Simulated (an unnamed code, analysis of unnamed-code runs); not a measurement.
# Ge_Si (+1) in a 72-atom cell of SiO2 (P3_121), part 2 of 2

How does the lattice of SiO2 (P3_121) respond to Ge_Si at charge +1, and which states lie at the filling edge? The model is a cell of 72 host atoms with 1 Si taken out and 1 Ge put in.

unnamed code; plane-wave PAW DFT, PBE; relaxation and single points of a defect supercell at fixed charge in a uniform background.

So far: The structure; Relaxing the atoms, PBE.

### 2. Relaxing the atoms, PBE (continued)

Level of this step: plane-wave PAW DFT, PBE; relaxation of all atoms of a defect supercell at fixed charge in a uniform background; PAW set soft_1 (unnamed code).

Step by step:

```
step  energy less that of the first step (eV)  largest force component (eV/Å)
   1                                   0.0000                          5.2855
   2                                  -2.3150                          2.3044
   3                                  -3.7742                          0.6985
   4                                  -3.8043                          0.1669
   5                                  -3.8151                          0.0330
   6                                  -3.8157                          0.0254
   7                                  -3.8158                          0.0187
   8                                  -3.8159                          0.0028
   9                                  -3.8159                          0.0028
```

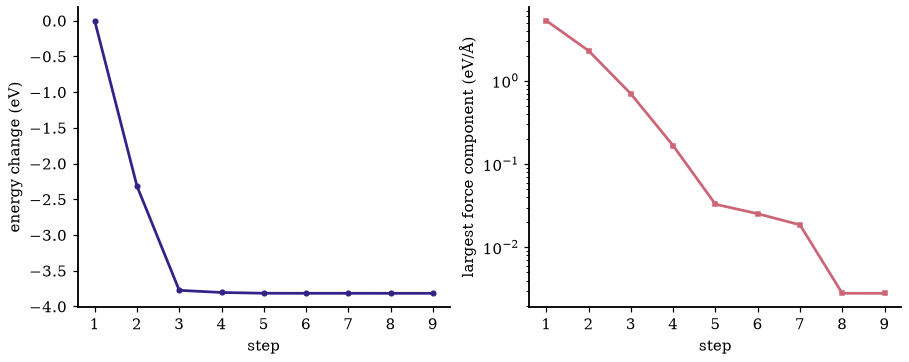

Energy and largest force along the relaxation.

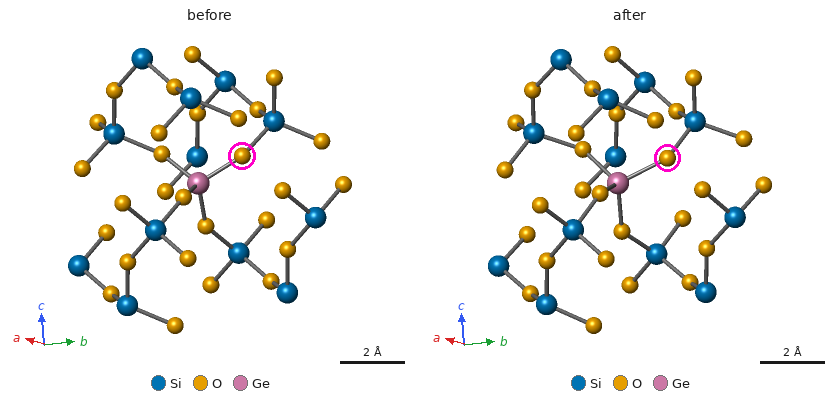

Before and after: the atoms that start within 5 Å of the centre. O14, which moves most, is ringed if it is among them.

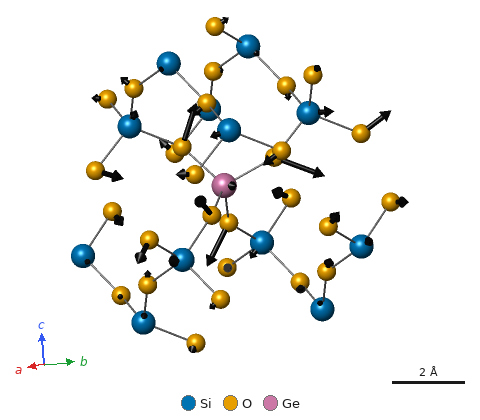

Displacements in the relaxation from the typed sites near the centre, exaggerated, the mean shift taken out; the longest in the cell stands for 0.22 Å.

The atoms that moved most (Å, from the sites as typed, ahead of the random displacement, the mean shift of all atoms taken out):

```
atom      dx      dy      dz  length
 O14  -0.065   0.191  -0.089   0.221
  O9   0.198   0.040   0.089   0.220
 O16  -0.101   0.027   0.168   0.198
  O4   0.074  -0.075  -0.168   0.198
 O34  -0.058   0.106   0.080   0.144
 O40   0.120   0.003  -0.080   0.144
 O32  -0.074   0.074  -0.039   0.112
 O45   0.101  -0.027   0.039   0.112
```

The largest force component ends at 0.0028 eV/Å, within the tolerance of 0.01 eV/Å. The energy fell by 3.82 eV, counted from the randomly displaced start.

Neighbours of Ge10 at the end:

```
atom  distance (Å)
 O14         1.749
  O9         1.749
  O4         1.754
 O16         1.754
 Si2         3.146
Si12         3.146
Si30         3.163
Si38         3.163
```

### 3. Single point

This run also reports how far each state near the gap is spread, and the spin density at the nuclei.

qp1_M1.point/input.yaml reads:

```yaml
crystal:
  checkpoint: "../qp1_M1.relax_smeared.run"
  host: checkpoint
total_charge: 1
basis:
  ecutwfc: 420
  xc_grid: 2
hamiltonian:
  xc: pbe
  pseudopotentials: { kind: paw, paw: { folder: soft_1 } }
kpoints:
  mp_grid: { grid: [1, 1, 1] }
magnetization:
  spin_polarized: true
  initial_magnetization: 1
  spin_locking: { lock_magnetization: hard }
scf:
  occupations: { method: fermi_dirac, width: 0.01 }
  max_iter: 80
output:
  forces: true
  eigenvalues: true
  charged_corrections:
    epsilon: [2.49, 2.49, 2.52]
    static_epsilon: [4.64, 4.64, 4.86]
    defect_position: [0.261765, 0.261765, 0.5]
  eigenstates: { localisation: true }
  populations: true
  efg: {}
  band_densities: [{ bands: [v1, v1] }, { bands: [c1, c1] }]
  write_density: true
  write_potential: true
  volumetric_format: npy
checkpoint:
  read: "../qp1_M1.relax_smeared.run"
  write: "../qp1_M1.point.run"
  compress: false
  write_wavefunctions: false
  write_every: 100000
```

Launch:

```console
dft run input.yaml --threads 4 --pin off --max-ram 7536MiB --backend cpu --events-out ev --progress --plain --runs-dir out
```

Numbers of over 12 decimals in the logs are rounded to 6 here.

The program printed:

```text
[...]
crystal.checkpoint: the structure is that of <dir>, a `relax` run, at its step 9: its result, under pbe at a charge of 1 e; 72 atoms read, 0 with a starting moment; crystal.structure_sha256 for this input is
[...]
Crystal: 72 atoms, lattice volume = 962.188 Å³
Basis set: ecut = 420 eV, 18793 PW (Γ), exchange–correlation on 144×144×150 points (8 copies of the dense FFT grid, shifted against one another)
Bands: 269, of which v1, the nominal top of the filled ones, is band 197 counted from 1 (196 counted from 0)
Symmetry: 1 space group operations
[...]
k-points: 1
[...]
Starting moments: Σ|m| = 1 μB on 72 of 72 sites; this step starts from the density that it was given
[...]
SCF iter   1: F=—  HF=-46235.568588 eV  |F-HF|=—  |Δ(HF+E_count)|=         —  Δρ=2.68e-7 (↑2.61e-7 ↓2.68e-7)  dr2=2.83e-9  dr2_m=1.01e-10  M=1.000 μB ∫|m|=1.105 μB  β_m=0.30  ethr=2.29e-12  ⟨swp⟩=3.0  Hψ=1286  notcnv=0
[...]
SCF iter   2: F=-46235.568588 eV  HF=-46235.568588 eV  |F-HF|=9.17e-10  |Δ(HF+E_count)|=  5.38e-10  Δρ=1.97e-7 (↑1.92e-7 ↓1.97e-7)  dr2=1.64e-9  dr2_m=5.52e-11  M=1.000 μB ∫|m|=1.105 μB  ethr=1.00e-12  ⟨swp⟩=6.0  Hψ=2352  notcnv=0
SCF 1 converged in 2 iterations: F = -46235.568588 eV  dr2 = 1.64e-9
[...]
SCF converged after 2 iterations
Magnetization: 1.0000 μB (197.0000 up, 196.0000 down)
Absolute magnetization: 1.1051 μB (∫|ρ↑−ρ↓|, with the PAW one-centre terms)
[...]
Per-site moments (μB) at R_I (Å): [(-0.000460235, 0.671162), (-0.000237866, 0.670096), (-0.000371169, 0.670210), [... 69 left out ...]
Free energy (F): -46235.568588 eV
[...]
Internal energy: -46235.554460 eV  (E = F + TS)
E sigma→0 (E₀):  -46235.561524 eV
Entropy (-TS):   -0.014128 eV (-0.196 meV/atom)
Fermi energy:    2.017147 (↑ 4.690801, ↓ 2.016877) eV
[...]
--- Forces (eV/Å), atoms counted from 1 ---
  atom   1  Si     0.00084682     0.00134190    -0.00084810
  atom   2  Si    -0.00012953     0.00060667    -0.00070511
  [... 1 atom left out ...]
  atom   4  O      0.00007467    -0.00021233     0.00076757
  [... 4 atoms left out ...]
  atom   9  O      0.00022559     0.00006157     0.00023636
  atom  10  Ge     0.00019763    -0.00141953     0.00033707
  [... 1 atom left out ...]
  atom  12  Si     0.00015051    -0.00025803     0.00013938
  [... 1 atom left out ...]
  atom  14  O      0.00006400     0.00057687    -0.00035455
  [... 1 atom left out ...]
  atom  16  O     -0.00066974     0.00042719    -0.00089239
  [... 13 atoms left out ...]
  atom  30  Si     0.00071784     0.00036217     0.00103096
  [... 7 atoms left out ...]
  atom  38  Si     0.00066732     0.00076022     0.00055251
  [... 6 atoms left out ...]
  atom  45  O     -0.00001482     0.00015439     0.00044466
  [... 27 atoms left out ...]
  max |Σ_I F_I| component: 2.65e-6 eV/Å
--- PAW observables at the nuclei: V_zz in 10²¹ V/m², potentials from the cell's mean, atoms counted from 1 ---
  [... 2 lines on atoms farther from the defect left out ...]
  atom   2  Si V_zz =    +0.659396   η = 0.9789   by run symmetry: allowed
            electrostatic potential = -1354.166966 V   contact ρ = 12867.184273 e/Å³   contact ρ_s (e/Å³): all electrons -0.012718, valence -0.012971
  [... 2 lines on atoms farther from the defect left out ...]
  atom   4  O  V_zz =   +11.427132   η = 0.3622   by run symmetry: allowed
[...]
atom   9  O  V_zz =   +11.653248   η = 0.2868   by run symmetry: allowed
[...]
atom  10  Ge V_zz =    +1.303608   η = 0.4431   by run symmetry: allowed
[...]
atom  12  Si V_zz =    +0.660114   η = 0.9767   by run symmetry: allowed
[...]
atom  14  O  V_zz =   +11.653469   η = 0.2868   by run symmetry: allowed
[...]
atom  16  O  V_zz =   +11.428471   η = 0.3620   by run symmetry: allowed
[...]
atom  30  Si V_zz =    +0.865053   η = 0.1515   by run symmetry: allowed
[...]
atom  38  Si V_zz =    +0.865052   η = 0.1503   by run symmetry: allowed
[...]
atom  45  O  V_zz =    +9.561463   η = 0.2254   by run symmetry: allowed
[...]
F Makov-Payne    = n/a  (the rows are of the electrons' constant alone; dft place-levels tells what screens the charge)
[...]
--- Band table (eV) ---
[...]
--- Löwdin populations: 72 sites ---
  site symbol       q [e]    m [muB]
     0     Si      2.2585    -0.0036
     1     Si      2.2714    -0.0018
  [... 1 atom left out ...]
     3      O      6.7100     0.0130
  [... 4 atoms left out ...]
     8      O      6.7086     0.0152
     9     Ge     12.4209    -0.0017
  [... 1 atom left out ...]
    11     Si      2.2714    -0.0018
  [... 1 atom left out ...]
    13      O      6.7086     0.0152
  [... 1 atom left out ...]
    15      O      6.7100     0.0130
  [... 13 atoms left out ...]
    29     Si      2.2702    -0.0023
  [... 7 atoms left out ...]
    37     Si      2.2702    -0.0023
  [... 6 atoms left out ...]
    44      O      6.7464     0.0111
  [... 27 atoms left out ...]
  spilling = 0.013047 (of n_electrons = 393.000000)
--- Band densities, each state counted as filled ---
  window                                       electrons  max residual (eV)  cut levels
  bands: [v1, v1]                    1.000000 + 1.000000             1.5e-8           0
  bands: [c1, c1]                    1.000000 + 1.000000             6.3e-6           0
```

Run time: 15 s. Hardware: 4 threads of Arm Neoverse V2, shared host; peak memory 1.6 GiB; 56 s of CPU time.

States next to the filling edge at the first k-point, on the run's own zero (eigenstates.tsv). The participation number counts the atoms that a state is spread over, of 72; bands count from 0.

```
spin  band  energy (eV)  occupation  participation  largest share on  share
down   190        1.836        1.00           31.7               O62   0.05
down   191        1.874        1.00           36.0               O67   0.05
down   192        1.885        1.00           25.1               O59   0.07
down   193        1.904        1.00           46.1               O34   0.03
down   194        1.994        0.91           38.5                O6   0.05
down   195        2.003        0.80           38.9               O62   0.05
down   196        2.026        0.29           37.3               O22   0.04
down   197        7.418        0.00           26.5              Ge10   0.13
down   198        8.500        0.00           18.1              Ge10   0.18
down   199        9.599        0.00           62.3                O8   0.02
down   200        9.732        0.00           48.9               O68   0.04
  up   191        1.832        1.00           27.0               O59   0.07
  up   192        1.835        1.00           41.3               O67   0.05
  up   193        1.862        1.00           44.4               O15   0.04
  up   194        1.953        1.00           40.5               O25   0.04
  up   195        1.964        1.00           36.8                O6   0.05
  up   196        1.966        1.00           38.6               O62   0.05
  up   197        7.409        0.00           26.5              Ge10   0.13
  up   198        8.491        0.00           18.1              Ge10   0.18
  up   199        9.585        0.00           62.3                O8   0.02
  up   200        9.719        0.00           48.9               O68   0.04
  up   201        9.839        0.00           64.6               O26   0.02
```

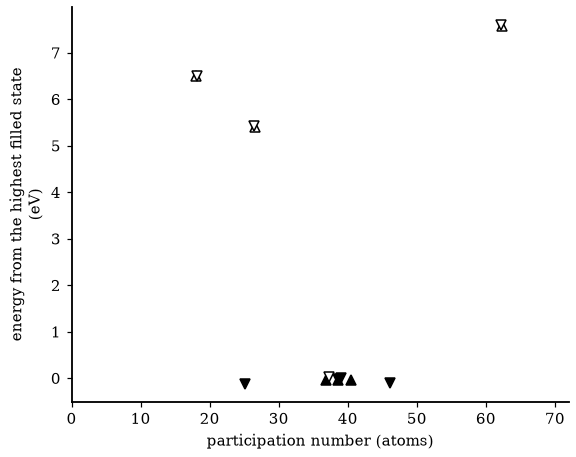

States next to the filling edge at the first k-point: energy against spread. Filled marks are occupied, open marks empty; triangles up and down are the spins.

Valence electrons by atom (Löwdin), nearest atoms first, with the excess over far atoms of the same element, which can also hold differences between inequivalent host sites (the log counts sites from 0):

```
atom  distance from the centre (Å)  electrons  excess
Ge10                          0.05     12.421       -
 O16                          1.72      6.710  -0.030
  O4                          1.72      6.710  -0.030
 O14                          1.78      6.709  -0.031
  O9                          1.78      6.709  -0.031
 Si2                          3.12      2.271   0.011
Si12                          3.12      2.271   0.011
Si30                          3.18      2.270   0.010
```

The atoms' spheres hold 0.79 of the 1 μB, none over 0.03 μB.

Isotropic hyperfine couplings from the contact spin densities (Fermi contact term with core polarisation, no dipolar part), the largest:

```
atom  isotope  distance from the centre (Å)  contact spin density (e/Å³)  A (MHz)
Si19     29Si                          7.45                      -0.0280      3.7
Si37     29Si                          7.44                      -0.0279      3.7
Si47     29Si                          4.45                      -0.0239      3.1
Si21     29Si                          4.45                      -0.0238      3.1
Si46     29Si                          4.95                      -0.0224      2.9
Si28     29Si                          4.95                      -0.0224      2.9
Si48     29Si                          4.91                      -0.0206      2.7
Si20     29Si                          4.91                      -0.0206      2.7
 Si3     29Si                          4.44                      -0.0195      2.6
Si11     29Si                          4.43                      -0.0194      2.6
```

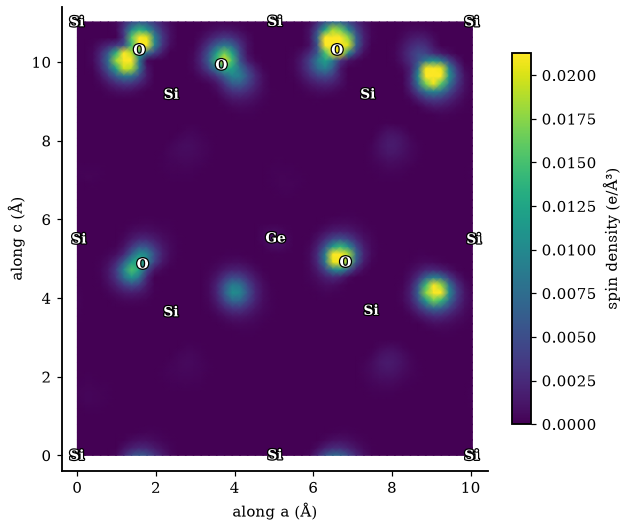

Spin density in the ac plane at fractional y = 0.262, through the centre, with atoms of Si and O and Ge within 0.45 Å of it.

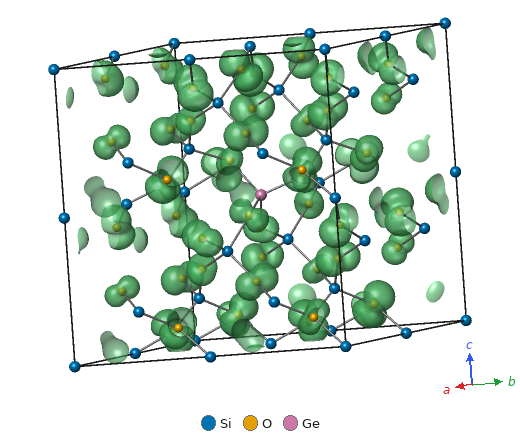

Surface of spin density = 0.0046 e/Å³, which holds about 70 % of the integral of its size. Bonds to atoms that aren't drawn are left out.

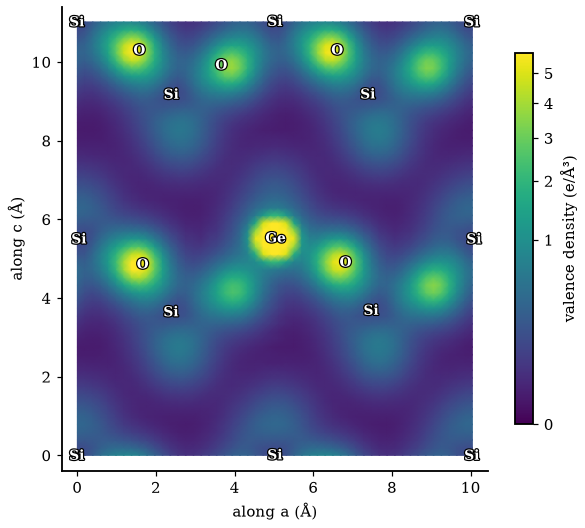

Valence density in the ac plane at fractional y = 0.262, through the centre, with atoms of Si and O and Ge within 0.45 Å of it. It is the smooth field of the valence electrons, not physical close to the nuclei. The colour scale is stretched toward low values.

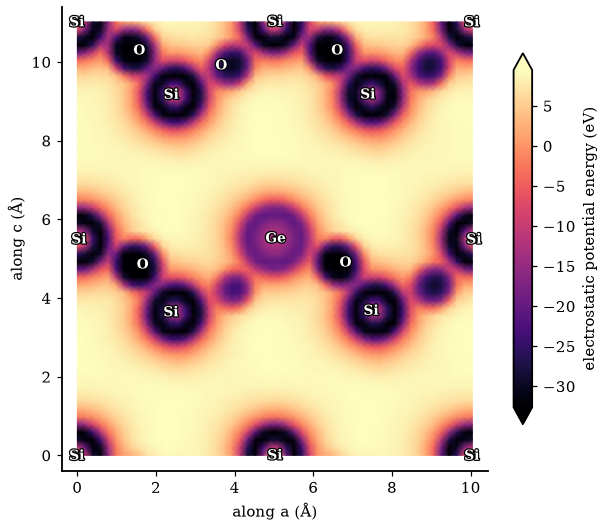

Electrostatic potential energy in the ac plane at fractional y = 0.262, through the centre, with atoms of Si and O and Ge within 0.45 Å of it. With pseudopotentials it is smooth inside the atoms' cores, unlike the true potential.

From the caveats of place-levels on the PBE run of this state at the zone centre alone, each cut to its opening words:

- charge +1 (1 μB): it parts from the run at its places by a charge that spreads by about 3.8 Å along one vector (1.5 Å or more is wide), by its potential at epsilon [2.49, 2.49, [...]
- charge +1 (1 μB): its only k-point is the zone centre, where a defect's energies can be off by tenths of an eV or more
- charge +1 (1 μB): a band-filling correction moves a carrier to the host's band edge, which changes its energy by -0.230 eV
- charge +1 (1 μB): flagged: stability check not made

### 4. Summary of results

* charge: +1
* total moment: 1.00 μB, locked in the input
* energy gained in the first finished relaxation of this state as set up: 3.82 eV, from the randomly displaced start
* largest displacement from the ideal sites: 0.22 Å
* neighbours of Ge10: O 1.75, O 1.75, O 1.75, O 1.75, Si 3.15, Si 3.15, Si 3.16, Si 3.16 Å
* move of Ge10 off its site: 0.05 Å
* states at the filling edge: filled in part

What this shows: At charge +1 the cell relaxes by 3.82 eV from its start (a figure that depends in part on that start) in its first finished relaxation; after the last one (PBE) atoms stand up to 0.22 Å from the ideal sites. place-levels (PBE) holds charge +1 at 1 μB, and puts (+1/0) at 0.00 eV (with band filling) above the valence top, with a gap of 5.68 eV. The energy fell by 3.816 eV from the randomly displaced start; against the sites as typed, O14 ends farthest off, by 0.22 Å, once the mean shift is taken out. Against a neutral run at the same places, place-levels reads the difference in charge as wide (3.76 Å where it is widest against the cell, wide from 1.51 Å); the carrier so read can be that of either run. Under PBE at the zone centre alone, some levels at the filling edge are filled in part, under a smearing of 0.01 eV. Under PBE at the zone centre alone, the place-levels run that reads this state adds a band-filling term of -0.23 eV, which it does where it finds carriers beyond a band edge of the host. Under PBE the spin or a carrier reads as spread out; as far as it is, those hyperfine couplings shrink as the cell grows and aren't those of a centre alone. Keep in mind: sampling at the zone centre alone can move energies of charged and open-shell states by tenths of an eV or more in cells of this size; PBE makes the gap too small and tends to spread out bound carriers.

[Logs are printed without paths, hosts, clocks, repeated set-up lines and the standing remarks that a program may print on its own settings, such as how far it seeks lower states.]

[Hosts, paths, dates, database ids (printed as entryN), source tags and the programs' standing remarks are cut or masked in the printed files.]

[A defect's name tells the site on which it was built; relaxed atoms can leave that site.]

[For some hosts the program warned that the k-mesh of the response run may be too coarse for force constants and the static dielectric constant; such warnings are not shown here.]
